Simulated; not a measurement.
# H_N (+3) in a 120-atom cell of Be3N2 (P6_3/mmc)

One charge state (+3) of a hydrogen on a lattice site in Be3N2 (P6_3/mmc), run in a cell of 120 host atoms with 1 N taken out and 1 H put in.

Calculated with an electronic-structure code; plane-wave PAW DFT, PBEsol and r2SCAN; relaxation and single points of a defect supercell at fixed charge in a uniform background.

### Step 1. The structure

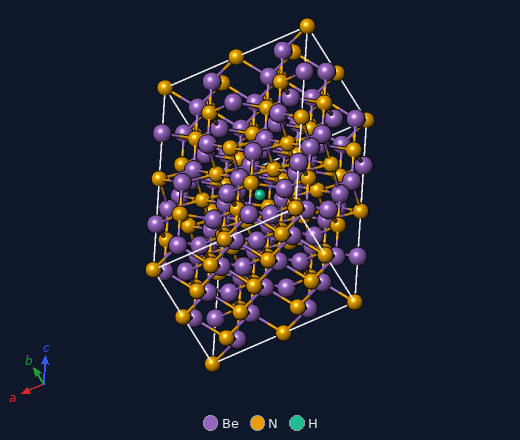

The starting structure, seen from a free direction (beryllium purple, nitrogen orange, hydrogen teal). Some periodic images of atoms are drawn too.

The cell holds 120 atoms: 72 Be, 47 N and 1 H. Its edges and angles: a = 9.829 Å, b = 9.829 Å, c = 9.710 Å, α = 90.0°, β = 90.0°, γ = 120.0°. It derives from Be3N2 (space group P6_3/mmc). Nearest the centre at fractional (0.500, 0.500, 0.500): H112 at 0.00 Å, Be42 at 1.81 Å, Be70 at 1.81 Å, Be95 at 1.81 Å, Be94 at 1.81 Å, Be101 at 1.81 Å, Be6 at 1.81 Å, Be103 at 2.43 Å. The cell carries charge +3.

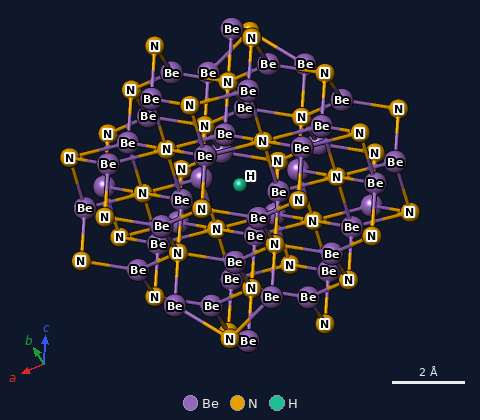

The atoms within 5 Å of the centre.

The host's dielectric constants go in as inputs: (4.54, 4.54, 5.47) for the electrons alone, (11.71, 11.71, 32.82) with the ions, from a response run on this crystal (DFPT, PBEsol) at that run's own cell.

The cell's shortest repeat is 9.7 Å.

The total moment is held at 1 μB.

### Step 2. Relaxation, PBEsol

Random displacements of about 0.05 Å break the site symmetry at the start, so that the relaxation can reach a distorted minimum if there is one. Forces are taken at one point at (¼, ¼, ¼). The cell holds 3 electrons fewer than the neutral one, with a uniform background that keeps it neutral on the whole. The electron count is odd, so at least one spin is unpaired; this run locks the moment at 1 μB.

Input file qp3_M1.relax/input.yaml:

```yaml
crystal:
  lattice:
    - [8.51188336, 4.91433815, 0.0]
    - [-8.51188336, 4.91433815, 0.0]
    - [0.0, 0.0, 9.71005664]
  atoms:
    - { symbol: Be, position: [0.0, 0.33333333, 0.07824696] }
    - { symbol: Be, position: [0.16666667, 0.16666667, 0.07824696] }
    - { symbol: Be, position: [0.33333333, 0.0, 0.07824696] }
    - { symbol: Be, position: [0.0, 0.16666667, 0.57824696] }
    - { symbol: Be, position: [0.16666667, 0.0, 0.57824696] }
    - { symbol: Be, position: [0.33333333, 0.33333333, 0.57824696] }
    - { symbol: Be, position: [0.0, 0.16666667, 0.92175304] }
    - { symbol: Be, position: [0.16666667, 0.0, 0.92175304] }
    - { symbol: Be, position: [0.33333333, 0.33333333, 0.92175304] }
    - { symbol: Be, position: [0.0, 0.33333333, 0.42175304] }
    - { symbol: Be, position: [0.16666667, 0.16666667, 0.42175304] }
    - { symbol: Be, position: [0.33333333, 0.0, 0.42175304] }
    - { symbol: Be, position: [0.0, 0.0, 0.25] }
    - { symbol: Be, position: [0.16666667, 0.33333333, 0.25] }
    - { symbol: Be, position: [0.33333333, 0.16666667, 0.25] }
    - { symbol: Be, position: [0.0, 0.0, 0.75] }
    - { symbol: Be, position: [0.16666667, 0.33333333, 0.75] }
    - { symbol: Be, position: [0.33333333, 0.16666667, 0.75] }
    - { symbol: "N", position: [0.0, 0.0, 0.0] }
    - { symbol: "N", position: [0.16666667, 0.33333333, 0.0] }
    - { symbol: "N", position: [0.33333333, 0.16666667, 0.0] }
    - { symbol: "N", position: [0.0, 0.0, 0.5] }
    - { symbol: "N", position: [0.16666667, 0.33333333, 0.5] }
    - { symbol: "N", position: [0.33333333, 0.16666667, 0.5] }
    - { symbol: "N", position: [0.0, 0.33333333, 0.25] }
    - { symbol: "N", position: [0.16666667, 0.16666667, 0.25] }
    - { symbol: "N", position: [0.33333333, 0.0, 0.25] }
    - { symbol: "N", position: [0.0, 0.16666667, 0.75] }
    - { symbol: "N", position: [0.16666667, 0.0, 0.75] }
    - { symbol: "N", position: [0.33333333, 0.33333333, 0.75] }
    - { symbol: Be, position: [0.0, 0.83333333, 0.07824696] }
    - { symbol: Be, position: [0.16666667, 0.66666667, 0.07824696] }
    - { symbol: Be, position: [0.33333333, 0.5, 0.07824696] }
    - { symbol: Be, position: [0.0, 0.66666667, 0.57824696] }
    - { symbol: Be, position: [0.16666667, 0.5, 0.57824696] }
    - { symbol: Be, position: [0.33333333, 0.83333333, 0.57824696] }
    - { symbol: Be, position: [0.0, 0.66666667, 0.92175304] }
    - { symbol: Be, position: [0.16666667, 0.5, 0.92175304] }
    - { symbol: Be, position: [0.33333333, 0.83333333, 0.92175304] }
    - { symbol: Be, position: [0.0, 0.83333333, 0.42175304] }
    - { symbol: Be, position: [0.16666667, 0.66666667, 0.42175304] }
    - { symbol: Be, position: [0.33333333, 0.5, 0.42175304] }
    - { symbol: Be, position: [0.0, 0.5, 0.25] }
    - { symbol: Be, position: [0.16666667, 0.83333333, 0.25] }
    - { symbol: Be, position: [0.33333333, 0.66666667, 0.25] }
    - { symbol: Be, position: [0.0, 0.5, 0.75] }
    - { symbol: Be, position: [0.16666667, 0.83333333, 0.75] }
    - { symbol: Be, position: [0.33333333, 0.66666667, 0.75] }
    - { symbol: "N", position: [0.0, 0.5, 0.0] }
    - { symbol: "N", position: [0.16666667, 0.83333333, 0.0] }
    - { symbol: "N", position: [0.33333333, 0.66666667, 0.0] }
    - { symbol: "N", position: [0.0, 0.5, 0.5] }
    - { symbol: "N", position: [0.16666667, 0.83333333, 0.5] }
    - { symbol: "N", position: [0.33333333, 0.66666667, 0.5] }
    - { symbol: "N", position: [0.0, 0.83333333, 0.25] }
    - { symbol: "N", position: [0.16666667, 0.66666667, 0.25] }
    - { symbol: "N", position: [0.33333333, 0.5, 0.25] }
    - { symbol: "N", position: [0.0, 0.66666667, 0.75] }
    - { symbol: "N", position: [0.16666667, 0.5, 0.75] }
    - { symbol: "N", position: [0.33333333, 0.83333333, 0.75] }
    - { symbol: Be, position: [0.5, 0.33333333, 0.07824696] }
    - { symbol: Be, position: [0.66666667, 0.16666667, 0.07824696] }
    - { symbol: Be, position: [0.83333333, 0.0, 0.07824696] }
    - { symbol: Be, position: [0.5, 0.16666667, 0.57824696] }
    - { symbol: Be, position: [0.66666667, 0.0, 0.57824696] }
    - { symbol: Be, position: [0.83333333, 0.33333333, 0.57824696] }
    - { symbol: Be, position: [0.5, 0.16666667, 0.92175304] }
    - { symbol: Be, position: [0.66666667, 0.0, 0.92175304] }
    - { symbol: Be, position: [0.83333333, 0.33333333, 0.92175304] }
    - { symbol: Be, position: [0.5, 0.33333333, 0.42175304] }
    - { symbol: Be, position: [0.66666667, 0.16666667, 0.42175304] }
    - { symbol: Be, position: [0.83333333, 0.0, 0.42175304] }
    - { symbol: Be, position: [0.5, 0.0, 0.25] }
    - { symbol: Be, position: [0.66666667, 0.33333333, 0.25] }
    - { symbol: Be, position: [0.83333333, 0.16666667, 0.25] }
    - { symbol: Be, position: [0.5, 0.0, 0.75] }
    - { symbol: Be, position: [0.66666667, 0.33333333, 0.75] }
    - { symbol: Be, position: [0.83333333, 0.16666667, 0.75] }
    - { symbol: "N", position: [0.5, 0.0, 0.0] }
    - { symbol: "N", position: [0.66666667, 0.33333333, 0.0] }
    - { symbol: "N", position: [0.83333333, 0.16666667, 0.0] }
    - { symbol: "N", position: [0.5, 0.0, 0.5] }
    - { symbol: "N", position: [0.66666667, 0.33333333, 0.5] }
    - { symbol: "N", position: [0.83333333, 0.16666667, 0.5] }
    - { symbol: "N", position: [0.5, 0.33333333, 0.25] }
    - { symbol: "N", position: [0.66666667, 0.16666667, 0.25] }
    - { symbol: "N", position: [0.83333333, 0.0, 0.25] }
    - { symbol: "N", position: [0.5, 0.16666667, 0.75] }
    - { symbol: "N", position: [0.66666667, 0.0, 0.75] }
    - { symbol: "N", position: [0.83333333, 0.33333333, 0.75] }
    - { symbol: Be, position: [0.5, 0.83333333, 0.07824696] }
    - { symbol: Be, position: [0.66666667, 0.66666667, 0.07824696] }
    - { symbol: Be, position: [0.83333333, 0.5, 0.07824696] }
    - { symbol: Be, position: [0.5, 0.66666667, 0.57824696] }
    - { symbol: Be, position: [0.66666667, 0.5, 0.57824696] }
    - { symbol: Be, position: [0.83333333, 0.83333333, 0.57824696] }
    - { symbol: Be, position: [0.5, 0.66666667, 0.92175304] }
    - { symbol: Be, position: [0.66666667, 0.5, 0.92175304] }
    - { symbol: Be, position: [0.83333333, 0.83333333, 0.92175304] }
    - { symbol: Be, position: [0.5, 0.83333333, 0.42175304] }
    - { symbol: Be, position: [0.66666667, 0.66666667, 0.42175304] }
    - { symbol: Be, position: [0.83333333, 0.5, 0.42175304] }
    - { symbol: Be, position: [0.5, 0.5, 0.25] }
    - { symbol: Be, position: [0.66666667, 0.83333333, 0.25] }
    - { symbol: Be, position: [0.83333333, 0.66666667, 0.25] }
    - { symbol: Be, position: [0.5, 0.5, 0.75] }
    - { symbol: Be, position: [0.66666667, 0.83333333, 0.75] }
    - { symbol: Be, position: [0.83333333, 0.66666667, 0.75] }
    - { symbol: "N", position: [0.5, 0.5, 0.0] }
    - { symbol: "N", position: [0.66666667, 0.83333333, 0.0] }
    - { symbol: "N", position: [0.83333333, 0.66666667, 0.0] }
    - { symbol: H, position: [0.5, 0.5, 0.5] }
    - { symbol: "N", position: [0.66666667, 0.83333333, 0.5] }
    - { symbol: "N", position: [0.83333333, 0.66666667, 0.5] }
    - { symbol: "N", position: [0.5, 0.83333333, 0.25] }
    - { symbol: "N", position: [0.66666667, 0.66666667, 0.25] }
    - { symbol: "N", position: [0.83333333, 0.5, 0.25] }
    - { symbol: "N", position: [0.5, 0.66666667, 0.75] }
    - { symbol: "N", position: [0.66666667, 0.5, 0.75] }
    - { symbol: "N", position: [0.83333333, 0.83333333, 0.75] }
  host:
    repeats: [2, 2, 1]
    atoms:
      - { symbol: Be, position: [0.0, 0.66666667, 0.07824696] }
      - { symbol: Be, position: [0.33333333, 0.33333333, 0.07824696] }
      # ... 28 more atoms of the perfect host
total_charge: 3
basis:
  ecutwfc: 420
  xc_grid: 2
hamiltonian:
  xc: pbesol
kpoints:
  mp_grid: { grid: [1, 1, 1], shift: [0.25, 0.25, 0.25] }
magnetization:
  spin_polarized: true
  initial_magnetization: 1
  spin_locking: { lock_magnetization: hard }
scf:
  occupations: { method: fixed }
  max_iter: 100
output:
  forces: true
  charged_corrections:
    epsilon: [4.54, 4.54, 5.47]
    static_epsilon: [11.71, 11.71, 32.82]
    defect_position: [0.5, 0.5, 0.5]
relax:
  f_tol: 0.02
  max_steps: 80
  random_displacement: { amplitude: 0.05, seed: 9434 }
checkpoint:
  write: "../qp3_M1.relax.run"
  compress: false
  write_wavefunctions: true
  write_every: 100000
```

The run is started by

```console
$ dft run input.yaml --threads 4 --pin off --max-ram 7536MiB --backend cpu --events-out ev --progress --plain --runs-dir out
```

Numbers of over 12 decimals in the logs are rounded to 6 here.

What it wrote:

```text
[... repeated set-up lines and file paths are left out, and long positions are rounded to six places ...]
Engine: dft, aarch64-unknown-linux-gnu
Pseudopotentials: kind: paw
Pseudopotential: Be, paw, valence charge 2, recommended cutoff 420 eV (normal), Be.paw
Pseudopotential: N, paw, valence charge 5, recommended cutoff 420 eV (normal), N.paw
Pseudopotential: H, paw, valence charge 1, recommended cutoff 420 eV (normal), H.paw
Functional definition: PBEsol
  exchange = pbesol_x
  correlation = pbesol_c
Crystal: 120 atoms, lattice volume = 812.349 Å³
Basis set: ecut = 420 eV, 15933 PW (Γ), exchange–correlation on 144×144×144 points (8 copies of the dense FFT grid, shifted against one another)
Bands: 309, of which v1, the nominal top of the filled ones, is band 189 counted from 1 (188 counted from 0)
Symmetry: 1 space group operations
k-points: 1
Non-local potential: Be, projectors of the file, l = 0: 2, l = 1: 2, l = 2: 1
Non-local potential: N, projectors of the file, l = 0: 2, l = 1: 2, l = 2: 1
Non-local potential: H, projectors of the file, l = 0: 2, l = 1: 1
PAW form: soft (Blöchl's): semilocal exchange-correlation on the pseudo side does not see the compensation charge
PAW frozen core: Be, regenerated for the run's functional, and the local potential with it (the file was generated under x = pbe(κ = 0.804, μ = 0.219515), c = pbe(β = 0.066725))
PAW frozen core: N, regenerated for the run's functional, and the local potential with it (the file was generated under x = pbe(κ = 0.804, μ = 0.219515), c = pbe(β = 0.066725))
PAW one-centre angular grid: Be, 110 points (default); XC on 64 Gauss nodes
PAW one-centre angular grid: N, 110 points (default); XC on 64 Gauss nodes
PAW one-centre angular grid: H, 110 points (default); XC on 64 Gauss nodes
Initial density: superposition of atomic densities (chi_scale 0.1, normalization cell, long waves kept (reshape's long-wave potential 0.24 eV rms))
Starting moments: Σ|m| = 1 μB on 120 of 120 sites
Initial wavefunctions: pseudopotential atomic-orbital guess
Functional: x = pbesol(κ = 0.804, μ = 0.123457), c = pbesol(β = 0.046)
SCF iter   1: F=—  HF=-24509.097618 eV  |F-HF|=—  |Δ(HF+E_count)|=         —  Δρ=6.38e-2 (↑6.38e-2 ↓6.29e-2)  dr2=1.54e2  dr2_m=4.64e-2  M=1.000 μB ∫|m|=1.001 μB  β_m=0.30  ethr=3.10e-3  ⟨swp⟩=5.0  Hψ=2266  notcnv=0  defer=236
preconditioner: auto → Resta (q_TF=auto, 2.401 Å⁻¹)  ε∞=3.4  [insulator: Δε(μ)=0.071 eV  Ē_g=16.341 eV  n_scr=198 (ndim 8)  ℏωp=25.3 eV  f_vac=0.000  ε∞_Penn≈3.4]
spin=Collinear: Resta preconditioning applied to the charge; magnetization (m = ρ↑ − ρ↓) channel mixes plain (no charge-response kernel on spin).
SCF iter   2: F=—  HF=-24472.990180 eV  |F-HF|=—  |Δ(HF+E_count)|=    3.61e1  Δρ=3.22e-2 (↑3.22e-2 ↓3.14e-2)  dr2=3.96e1  dr2_m=1.12e-2  M=1.000 μB ∫|m|=1.010 μB  β_m=0.44  ethr=3.10e-3  ⟨swp⟩=2.0  Hψ=1016  notcnv=0  defer=236
SCF iter   3: F=—  HF=-24462.531639 eV  |F-HF|=—  |Δ(HF+E_count)|=    1.05e1  Δρ=1.31e-2 (↑1.29e-2 ↓1.31e-2)  dr2=3.42e0  dr2_m=1.10e-2  M=1.000 μB ∫|m|=1.054 μB  β_m=0.67  ethr=3.10e-3  ⟨swp⟩=2.0  Hψ=978  notcnv=0  defer=236
SCF iter   4: F=—  HF=-24462.179477 eV  |F-HF|=—  |Δ(HF+E_count)|=   3.52e-1  Δρ=5.55e-3 (↑4.31e-3 ↓5.55e-3)  dr2=1.08e0  dr2_m=8.50e-3  M=1.000 μB ∫|m|=1.106 μB  β_m=0.57  ethr=9.08e-4  ⟨swp⟩=3.0  Hψ=933  notcnv=0  defer=237
SCF iter   5: F=—  HF=-24461.986352 eV  |F-HF|=—  |Δ(HF+E_count)|=   1.93e-1  Δρ=1.07e-3 (↑8.67e-4 ↓1.07e-3)  dr2=3.40e-2  dr2_m=7.45e-4  M=1.000 μB ∫|m|=1.113 μB  β_m=0.66  ethr=2.86e-4  ⟨swp⟩=2.0  Hψ=644  notcnv=0  defer=237
SCF iter   6: F=—  HF=-24461.988960 eV  |F-HF|=—  |Δ(HF+E_count)|=   2.61e-3  Δρ=4.33e-4 (↑3.71e-4 ↓4.33e-4)  dr2=3.57e-3  dr2_m=1.18e-4  M=1.000 μB ∫|m|=1.114 μB  β_m=0.77  ethr=9.01e-6  ⟨swp⟩=2.0  Hψ=620  notcnv=0  defer=237
[...]
Magnetization: 1.0000 μB (189.0000 up, 188.0000 down)
Absolute magnetization: 1.1246 μB (∫|ρ↑−ρ↓|, with the PAW one-centre terms)
Spin contamination: 0.0003 ħ² per cell (⟨S²⟩ above its minimum at these occupations)
Per-site moments (μB) at R_I (Å): [(-0.000258621, 0.686127), (-0.000246895, 0.685385), (-0.000264119, 0.686170), [... 117 left out ...]
Free energy (F): -24466.481996 eV
Harris-Foulkes:  -24466.481996 eV  (|F-HF|=1.86e-10)
Internal energy: -24466.481996 eV  (E = F + TS)
E sigma→0 (E₀):  -24466.481996 eV
Fermi energy:    7.498366 (↑ 7.498366, ↓ 7.272684) eV
--- Per-component energies (eV) ---
  E_band       = 618.818533
  E_kinetic    = 7797.223149
  E_local      = -9808.505771  (includes V_loc(G=0)·N_el)
  E_nonlocal   = 2472.420218
  E_hartree    = 3152.493518
  E_xc         = -4252.885743
  E_vxc        = -5127.383200  (∫ρ·V_xc dr)
  E_paw        = -9896.063399  (= ΣΔE_a)
  E_vpaw       = -1019.926412  (= ΣTr[D̂ρ^β])
  E_aug_tail   = 0.003444  (compensation charges beyond the density's cutoff)
  E_ewald      = -13933.174313
  E_core_change = 2.006900  (= ΣΔE_core)
  E_smearing   = -0.000000  (= −TS)
  E_closure    = 0.000000  (closes the sum)
  E_deformation_potential = 55.768393  (in the stress; not in F)
  Σ components = -24466.481996   (vs F -24466.481996, Δ=0.00e0)
--- Forces (eV/Å), atoms counted from 1 ---
  atom   1  Be     0.00045952     0.00083882    -0.00118747
  atom   2  Be     0.00230784    -0.00267535     0.00074641
  [... 3 atoms left out ...]
  atom   6  Be    -0.00734440    -0.00287883     0.00019855
  [... 35 atoms left out ...]
  atom  42  Be     0.00316356     0.00034372     0.00305729
  [... 27 atoms left out ...]
  atom  70  Be     0.00008781    -0.00367185    -0.00362683
  [... 12 atoms left out ...]
  atom  83  N     -0.00658884     0.00302125    -0.00124308
  [... 10 atoms left out ...]
  atom  94  Be     0.00036195    -0.00436233     0.00047667
  atom  95  Be    -0.00246276    -0.00226302     0.00427751
  [... 5 atoms left out ...]
  atom 101  Be    -0.00062021    -0.00433994    -0.00248816
  [... 1 atom left out ...]
  atom 103  Be     0.00176909     0.00309022    -0.00553217
  [... 2 atoms left out ...]
  atom 106  Be     0.00208959    -0.00012059     0.00491272
  [... 5 atoms left out ...]
  atom 112  H      0.00221763     0.00414674     0.00231055
  [... 8 atoms left out ...]
  max |Σ_I F_I| component: 3.97e-5 eV/Å
--- Charged-cell corrections in eV (Makov–Payne, q = +3.000 e, ε = [11.710, 11.710, 32.820]) ---
  F (periodic)     = -24466.481996  (uncorrected; the corrections below are reported, never added to it)
  E_corr1          = +1.118591  (monopole, q²α_M/2ε̄L, of the cell on which ε is isotropic)
  F Makov-Payne    = -24465.363405  (F + E_corr1; no measured alignment; for a localised charge, not one spread in a band: unchecked)
  no potential alignment in this run, which stands beside a crystal: run the host's input off dft write-host-input, and read the two finished runs by dft place-levels (neither reads a slab, a wire or a sheet, whose cell leaves a vacuum)
--- Band table (eV) ---
  k-point 0 ↑: bands = ["-8.2578", "-7.9887", "-7.9840", "-7.8882", [... 301 left out ...] "19.4083", "19.4631", "19.4769", "19.4809"]
  k-point 0 ↓: bands = ["-8.2384", "-7.9705", "-7.9651", "-7.8707", [... 301 left out ...] "19.4169", "19.4707", "19.4857", "19.4887"]
--- Relaxed structure (8 steps of the walk, 6 accepted, 0 SCFs on fresh bases) ---
  F+E_penalty+E_count = -24466.48199603 eV   max|allowed force component| = 1.074e-2 eV/Å
  atoms:
    - { symbol: Be, position: [-0.000415, 0.332757, 0.078351] }
    - { symbol: Be, position: [0.164956, 0.165555, 0.076961] }
    [... 3 atoms left out ...]
    - { symbol: Be, position: [0.313761, 0.314227, 0.583172] }
    [... 35 atoms left out ...]
    - { symbol: Be, position: [0.313938, 0.500336, 0.417413] }
    [... 27 atoms left out ...]
    - { symbol: Be, position: [0.499896, 0.310409, 0.416129] }
    [... 12 atoms left out ...]
    - { symbol: N, position: [0.665903, 0.335266, 0.499809] }
    [... 10 atoms left out ...]
    - { symbol: Be, position: [0.499725, 0.688740, 0.583910] }
    - { symbol: Be, position: [0.691987, 0.500141, 0.585057] }
    [... 5 atoms left out ...]
    - { symbol: Be, position: [0.691698, 0.692031, 0.415328] }
    [... 1 atom left out ...]
    - { symbol: Be, position: [0.501052, 0.500862, 0.246040] }
    [... 2 atoms left out ...]
    - { symbol: Be, position: [0.500496, 0.500297, 0.754627] }
    [... 5 atoms left out ...]
    - { symbol: H, position: [0.491383, 0.497090, 0.500245] }
    [... 8 atoms left out ...]
[key lines of the parts left out:]
SCF converged after 7 iterations
```

Elapsed: 3.3 min, on 4 threads of Arm Neoverse V2, shared host; peak memory 2.9 GiB.

Relaxation path:

| step | energy less that of the first step (eV) | largest force component (eV/Å) |
| --- | --- | --- |
| 1 | 0.0000 | 2.6681 |
| 2 | -3.2776 | 1.4123 |
| 3 | -4.4401 | 0.2252 |
| 4 | -4.3474 | 0.4057 |
| 5 | -4.4884 | 0.0359 |
| 6 | -4.4911 | 0.0360 |
| 7 | -4.4815 | 0.1498 |
| 8 | -4.4919 | 0.0107 |

Relaxation steps 4, 7 were tried and not accepted.

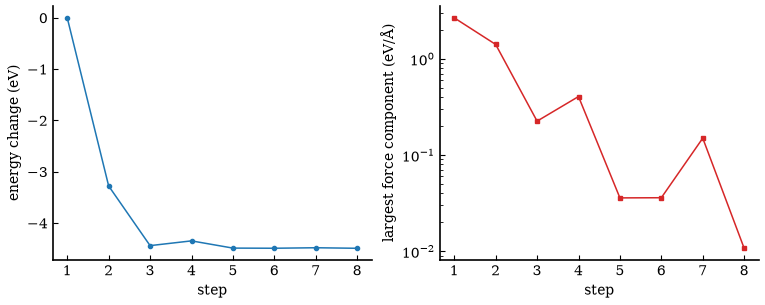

Energy and largest force along the relaxation.

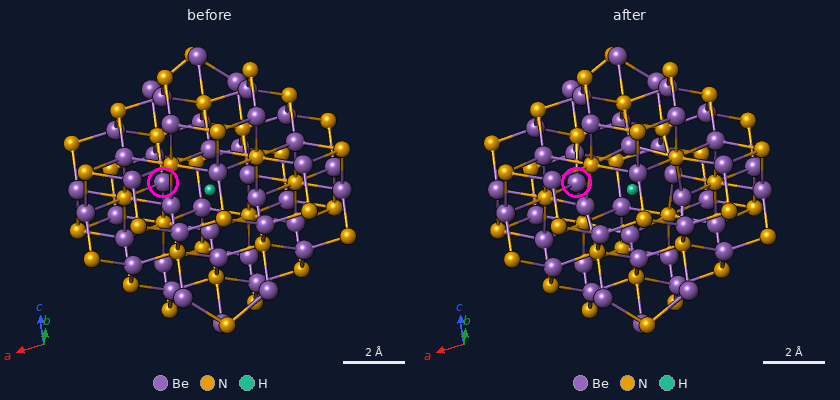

Before and after: the atoms that start within 5 Å of the centre. Be95, which moves most, is ringed if it is among them.

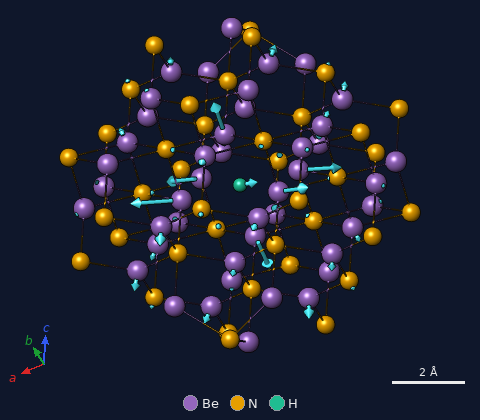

Displacements in the relaxation from the typed sites near the centre, exaggerated, the mean shift taken out; the longest in the cell stands for 0.25 Å.

The atoms that moved most (Å, from the sites as typed, ahead of the random displacement, the mean shift of all atoms taken out):

| atom | dx | dy | dz | length |
| --- | --- | --- | --- | --- |
| Be95 | 0.213 | 0.119 | 0.064 | 0.253 |
| Be101 | -0.004 | 0.242 | -0.064 | 0.250 |
| Be70 | 0.193 | -0.119 | -0.056 | 0.234 |
| Be94 | -0.191 | 0.101 | 0.053 | 0.223 |
| Be6 | -0.005 | -0.196 | 0.046 | 0.201 |
| Be42 | -0.169 | -0.099 | -0.044 | 0.201 |
| Be104 | -0.017 | 0.003 | -0.089 | 0.090 |
| Be15 | -0.007 | -0.005 | -0.089 | 0.089 |

The largest force component ends at 0.0107 eV/Å, within the tolerance of 0.02 eV/Å. The energy fell by 4.49 eV, counted from the randomly displaced start.

Neighbours of H112 at the end:

| atom | distance (Å) |
| --- | --- |
| Be42 | 1.935 |
| Be6 | 1.946 |
| Be94 | 2.015 |
| Be70 | 2.048 |
| Be101 | 2.111 |
| Be95 | 2.123 |
| Be103 | 2.470 |
| Be106 | 2.471 |

(Part 1 of 3 ends here.)

[Logs are printed without paths, hosts, clocks, repeated set-up lines and the standing remarks that a program may print on its own settings, such as how far it seeks lower states.]

[Hosts, paths, dates, database ids (printed as entryN), source tags and the programs' standing remarks are cut or masked in the printed files.]

[A defect's name tells the site on which it was built; relaxed atoms can leave that site.]

[For some hosts the program warned that the k-mesh of the response run may be too coarse for force constants and the static dielectric constant; such warnings are not shown here.]
